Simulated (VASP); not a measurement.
# TiSb2: structure and properties in VASP, part 6 of 6

What structure and properties does LDA give TiSb2, and how near are they to the measured ones? The start is a cell from a database of measured crystal structures.

VASP 6.6.1, plane waves and PAW; the level of theory is named at each step.

So far. Step 14 (Volume scan with LDA, volume scale 1.06): The pressure falls from -3.87 to -5.49 GPa. The parabola predicted -5.44 GPa, +0.05 GPa off. Step 16 (Fit for LDA): The fitted volume lies +0.15 % from the relaxed one. At a finite cutoff and mesh the minimum of the energy and the zero of the stress don't quite coincide, and the relaxation stops at a threshold. The relaxed cell has a = 6.575, c = 5.687 Å (conventional setting).

## (17) Zone-centre phonons (LDA) (continued)

Level of this step: LDA; plane waves and PAW (Ti_sv, Sb) (VASP).

OUTCAR, selected parts (step 17):

```text
   k-points           NKPTS =     40   k-points in BZ     NKDIM =     40   number of bands    NBANDS=     28

   NELECT =      44.0000    total number of electrons

  Total        0.1076988      0.1076988     -0.2693572      0.0000000      0.0000000     -0.0000000
  in kB        1.4036304      1.4036304     -3.5105134      0.0000000      0.0000000     -0.0000000
  external PRESSURE =      -0.2344175 kB  Pullay stress =       0.0000000 kB

 POSITION                                       TOTAL-FORCE (eV/Angst)
 -----------------------------------------------------------------------------------
      0.00000      0.00000      1.42184        -0.000000     -0.000000      0.000000
      0.00000      0.00000      4.26553        -0.000000     -0.000000      0.000000
      1.00796      4.29544      0.00000         0.013138      0.013138     -0.000000
      2.27952      1.00796      0.00000        -0.013138      0.013138      0.000000
      2.27952     -1.00796      2.84368        -0.013138     -0.013138      0.000000
      1.00796      2.27952      2.84368         0.013138     -0.013138      0.000000
 -----------------------------------------------------------------------------------
    total drift:                                0.000000     -0.000000      0.000000

 Eigenvectors and eigenvalues of the dynamical matrix
 ----------------------------------------------------

   1 f  =    8.840138 THz    55.544222 2PiTHz  294.875247 cm-1    36.559855 meV
             X         Y         Z           dx          dy          dz
      0.000000  0.000000  1.421842     0.000000   -0.000000   -0.670782
      0.000000  0.000000  4.265526    -0.000000    0.000000    0.670782
      1.007961  4.295445  0.000000    -0.111861    0.111861    0.000000
      2.279523  1.007961  0.000000    -0.111861   -0.111861    0.000000
      2.279523 -1.007961  2.843684     0.111861   -0.111861   -0.000000
      1.007961  2.279523  2.843684     0.111861    0.111861   -0.000000

   2 f  =    8.147119 THz    51.189856 2PiTHz  271.758625 cm-1    33.693760 meV
             X         Y         Z           dx          dy          dz
      0.000000  0.000000  1.421842    -0.483292   -0.483561   -0.000000
      0.000000  0.000000  4.265526     0.483292    0.483561    0.000000
      1.007961  4.295445  0.000000     0.000000    0.000000    0.000050
      2.279523  1.007961  0.000000     0.000000   -0.000000   -0.180549
      2.279523 -1.007961  2.843684     0.000000   -0.000000   -0.000050
      1.007961  2.279523  2.843684     0.000000   -0.000000    0.180549

   3 f  =    8.147119 THz    51.189856 2PiTHz  271.758625 cm-1    33.693760 meV
             X         Y         Z           dx          dy          dz
      0.000000  0.000000  1.421842     0.483561   -0.483292    0.000000
      0.000000  0.000000  4.265526    -0.483561    0.483292   -0.000000
      1.007961  4.295445  0.000000     0.000000   -0.000000    0.180549
      2.279523  1.007961  0.000000     0.000000    0.000000    0.000050
      2.279523 -1.007961  2.843684     0.000000   -0.000000   -0.180549
      1.007961  2.279523  2.843684     0.000000    0.000000   -0.000050

   4 f  =    7.386871 THz    46.413077 2PiTHz  246.399484 cm-1    30.549629 meV
             X         Y         Z           dx          dy          dz
      0.000000  0.000000  1.421842    -0.143924    0.618473    0.000000
      0.000000  0.000000  4.265526    -0.143924    0.618473   -0.000000
      1.007961  4.295445  0.000000     0.136191   -0.215125   -0.000000
      2.279523  1.007961  0.000000    -0.045931   -0.172743   -0.000000
      2.279523 -1.007961  2.843684     0.136191   -0.215125    0.000000
      1.007961  2.279523  2.843684    -0.045931   -0.172743   -0.000000

   5 f  =    7.386871 THz    46.413077 2PiTHz  246.399484 cm-1    30.549629 meV
             X         Y         Z           dx          dy          dz
      0.000000  0.000000  1.421842    -0.618473   -0.143924    0.000000
      0.000000  0.000000  4.265526    -0.618473   -0.143924    0.000000
[...]
0.000000  0.000000  4.265526    -0.000000    0.000000    0.000000
      1.007961  4.295445  0.000000     0.353553    0.353553   -0.000000
      2.279523  1.007961  0.000000     0.353553   -0.353553   -0.000000
      2.279523 -1.007961  2.843684    -0.353553   -0.353553   -0.000000
      1.007961  2.279523  2.843684    -0.353553    0.353553   -0.000000

   8 f  =    5.301017 THz    33.307271 2PiTHz  176.822889 cm-1    21.923234 meV
             X         Y         Z           dx          dy          dz
      0.000000  0.000000  1.421842    -0.000000   -0.000000   -0.000000
      0.000000  0.000000  4.265526    -0.000000   -0.000000   -0.000000
      1.007961  4.295445  0.000000     0.353553    0.353553    0.000000
      2.279523  1.007961  0.000000    -0.353553    0.353553    0.000000
      2.279523 -1.007961  2.843684    -0.353553   -0.353553    0.000000
      1.007961  2.279523  2.843684     0.353553   -0.353553    0.000000

   9 f  =    4.253608 THz    26.726208 2PiTHz  141.885092 cm-1    17.591501 meV
             X         Y         Z           dx          dy          dz
      0.000000  0.000000  1.421842    -0.000000   -0.000000    0.223722
      0.000000  0.000000  4.265526     0.000000   -0.000000   -0.223722
      1.007961  4.295445  0.000000    -0.335391    0.335391    0.000000
      2.279523  1.007961  0.000000    -0.335391   -0.335391    0.000000
      2.279523 -1.007961  2.843684     0.335391   -0.335391   -0.000000
      1.007961  2.279523  2.843684     0.335391    0.335391    0.000000

  10 f  =    4.020599 THz    25.262167 2PiTHz  134.112736 cm-1    16.627853 meV
             X         Y         Z           dx          dy          dz
      0.000000  0.000000  1.421842    -0.000000   -0.000000   -0.000000
      0.000000  0.000000  4.265526    -0.000000   -0.000000    0.000000
      1.007961  4.295445  0.000000     0.353553   -0.353553   -0.000000
      2.279523  1.007961  0.000000    -0.353553   -0.353553   -0.000000
      2.279523 -1.007961  2.843684    -0.353553    0.353553    0.000000
      1.007961  2.279523  2.843684     0.353553    0.353553    0.000000

  11 f  =    3.415859 THz    21.462473 2PiTHz  113.940781 cm-1    14.126850 meV
             X         Y         Z           dx          dy          dz
      0.000000  0.000000  1.421842    -0.115993    0.034237   -0.000000
      0.000000  0.000000  4.265526    -0.115993    0.034237    0.000000
      1.007961  4.295445  0.000000    -0.102809    0.460391   -0.000000
      2.279523  1.007961  0.000000     0.175291   -0.481785   -0.000000
      2.279523 -1.007961  2.843684    -0.102809    0.460391    0.000000
      1.007961  2.279523  2.843684     0.175291   -0.481785   -0.000000

  12 f  =    3.415859 THz    21.462473 2PiTHz  113.940781 cm-1    14.126850 meV
             X         Y         Z           dx          dy          dz
      0.000000  0.000000  1.421842     0.034237    0.115993    0.000000
      0.000000  0.000000  4.265526     0.034237    0.115993   -0.000000
      1.007961  4.295445  0.000000    -0.481785   -0.175291   -0.000000
      2.279523  1.007961  0.000000     0.460391    0.102809    0.000000
      2.279523 -1.007961  2.843684    -0.481785   -0.175291   -0.000000
      1.007961  2.279523  2.843684     0.460391    0.102809    0.000000

  13 f  =    3.201041 THz    20.112735 2PiTHz  106.775243 cm-1    13.238437 meV
             X         Y         Z           dx          dy          dz
      0.000000  0.000000  1.421842     0.000000   -0.000000   -0.000000
      0.000000  0.000000  4.265526     0.000000    0.000000   -0.000000
      1.007961  4.295445  0.000000    -0.000000   -0.000000    0.500000
      2.279523  1.007961  0.000000     0.000000    0.000000   -0.500000
      2.279523 -1.007961  2.843684    -0.000000   -0.000000    0.500000
      1.007961  2.279523  2.843684     0.000000    0.000000   -0.500000
    [... 43 further lines ...]
      2.279523 -1.007961  2.843684     0.000000    0.000000    0.457199
      1.007961  2.279523  2.843684     0.000000    0.000000    0.457199

 ELASTIC MODULI CONTR FROM IONIC RELAXATION (kBar)
 Direction    XX          YY          ZZ          XY          YZ          ZX
 --------------------------------------------------------------------------------
 XX         -45.8183     28.3948      1.1014      0.0000     -0.0000      0.0000
 YY          28.3948    -45.8183      1.1014     -0.0000      0.0000     -0.0000
 ZZ           1.1014      1.1014     -0.1392      0.0000     -0.0000     -0.0000
 XY           0.0000     -0.0000      0.0000    -93.4152     -0.0000     -0.0000
 YZ          -0.0000      0.0000     -0.0000     -0.0000    -25.9318      0.0000
 ZX           0.0000     -0.0000     -0.0000     -0.0000      0.0000    -31.4364
 --------------------------------------------------------------------------------

[... 8 parts as in an earlier step ...]

[... 2 further parts left out ...]
```

Energies printed during the response cycles are not total energies of the cell.

Numbers from this step:

```
irreducible k-points      : 40
pressure of the cell      : -0.02344 GPa
largest force of the cell : 0.01858 eV/Å
Fermi energy              : 10.23 eV
```

The modes at Γ (shares of kinetic energy by element, %):

```tsv
mode	frequency (cm⁻¹)	symmetry	Ti %	Sb %
1	-0.1	acoustic	16	84
2	0.0	acoustic	16	84
3	0.0	acoustic	16	84
4	90.6	Eg	7	93
5	90.6	Eg	7	93
6	106.8	Bu	0	100
7	113.9	Eu	3	97
8	113.9	Eu	3	97
9	134.1	Bg	0	100
10	141.9	A2g	10	90
11	176.8	A1g	0	100
12	185.0	Bg	0	100
13	185.1	A2u	84	16
14	246.4	Eu	81	19
15	246.4	Eu	81	19
16	271.8	Eg	93	7
17	271.8	Eg	93	7
18	294.9	A2g	90	10
```

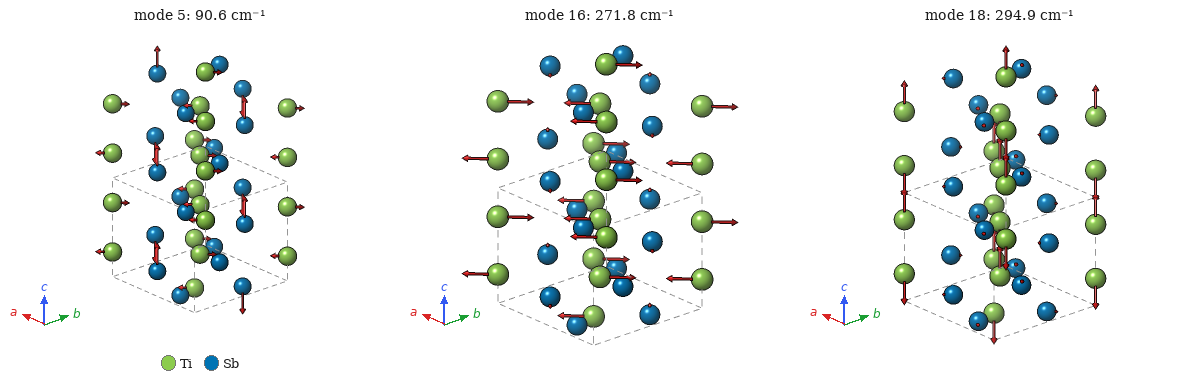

Displacement patterns of modes 5, 16 and 18 at Γ; arrows are exaggerated. 1×1×2 conventional cells are drawn. Some periodic images of atoms are drawn too.

The three acoustic modes lie within 0.1 cm⁻¹ of zero, and all others are real. By the characters of their eigenvectors the optical modes sort into (cm⁻¹) Raman active: Eg 91, Bg 134, A1g 177, Bg 185, Eg 272; infrared active: Eu 114, A2u 185, Eu 246; silent: Bu 107, A2g 142, A2g 295. B labels carry no number here, since it depends on the setting of the axes. With a centre of inversion no mode is active in both.

## (18) What came out

```
relaxed volume                            : 20.49 Å³/atom
relaxed conventional cell a, b, c         : 6.575, 6.575, 5.687 Å
space group after relaxing, within 0.02 Å : I4/mcm (No. 140)
band gap                                  : none, a metal
DOS at the Fermi level                    : 0.574 states/eV/cell
band gap (LDA + SOC)                      : none, a metal
bulk modulus from the fit                 : 106 GPa
volume from the fit                       : 20.5 Å³/atom
highest zone-centre mode                  : 295 cm⁻¹
```

In words: With LDA, TiSb2 relaxes to 20.49 Å³/atom in space group I4/mcm (held by the symmetry of the run), comes out as a metal and has a bulk modulus of 106 GPa at fixed shape and positions, an upper bound. Against the listed cell the volume lies -4.7 % (a -1.3 %, c -2.2 %). Band structure (LDA): Of the bands kept, 3 cross the Fermi level on this path. Band structure (LDA + SOC): Of the bands kept, 4 cross the Fermi level on this path (spinor bands, one electron each). Zone-centre phonons (LDA): The highest mode in this list at Γ, 294.9 cm⁻¹, is mostly motion of Ti (90 % of the kinetic energy). The scan held shape and positions, so its modulus is an upper bound, and a miss against the measured one is not the functional's alone. The k-sampling is coarse for a metal, so the Fermi level, pressures and the shape of the cell carry errors. Modes at Γ alone can't show that the crystal is stable at other wave vectors. No search among competing phases was made, and a listed structure need not be the one stable at ambient conditions. All values are for a static lattice at zero temperature.

Comparison with the measured values:

```
              quantity  measured             LDA  Birch-Murnaghan fit, LDA
lattice constant a (Å)     6.649  6.575 (-1.1 %)                         -
lattice constant c (Å)    5.7976  5.687 (-1.9 %)                         -
    bulk modulus (GPa)        91               -             106 (+16.8 %)
Raman mode, A1g (cm⁻¹)       172    177 (+2.8 %)                         -
```

Measured values from arxiv:2001.07165 (2020), arxiv:2407.17136 (2024) and arxiv:1112.0468 (2011).

Verdict: The lattice constant a is off by -1.1 %: fair agreement. The lattice constant c is off by -1.9 %: fair agreement. The bulk modulus is off by +16.8 %: a clear miss. The Raman mode is off by +2.8 %: good agreement. The grades are ours: good and fair within 0.7 and 1.5 % for the lattice constant a, 0.8 and 2 % for the lattice constant c, 5 and 12 % for the bulk modulus and 3 and 7 % for the Raman mode. For lattice constants, bulk modulus and Raman mode the calculation has a static lattice, without zero-point motion or thermal expansion (measured at up to 300 K).

Wall times in the study that this comes from, which may hold more runs than are used here (VASP, TiSb2, 6 atoms, cutoff 400 eV), all on 4 MPI ranks of Intel Xeon Platinum 8259CL at 2.50GHz (Skylake/Cascade Lake), shared host:

| run | level | k-mesh | runs | wall time |
| --- | --- | --- | --- | --- |
| cell relaxation | LDA | 5×5×5 | 2 | 12 to 63 s each |
| SCF | LDA | 5×5×5 | 8 | 11 to 12 s each |
| SCF and bands | LDA | 5×5×5 | 1 | 64 s |
| SCF and DOS | LDA | 7×7×7 | 1 | 26 s |
| SCF and bands | LDA, spin-orbit | 4×4×4 | 1 | 4.7 min |
| DFPT phonons | LDA | 7×7×7 | 1 | 8.9 min |

[Lines on the potential files, build, host, timing and source positions are cut from VASP's logs without a mark.]

[Logs are printed without paths, hosts, clocks, repeated set-up lines and the standing remarks that a program may print on its own settings, such as how far it seeks lower states.]

[Hosts, paths, dates, database ids (printed as entryN), source tags and the programs' standing remarks are cut or masked in the printed files.]

[A measured line is paired with the nearest computed mode of its activity, which favours agreement.]

[In band tables of VASP the shares of atoms and orbitals are scaled to a sum of 1 inside the atoms' spheres.]
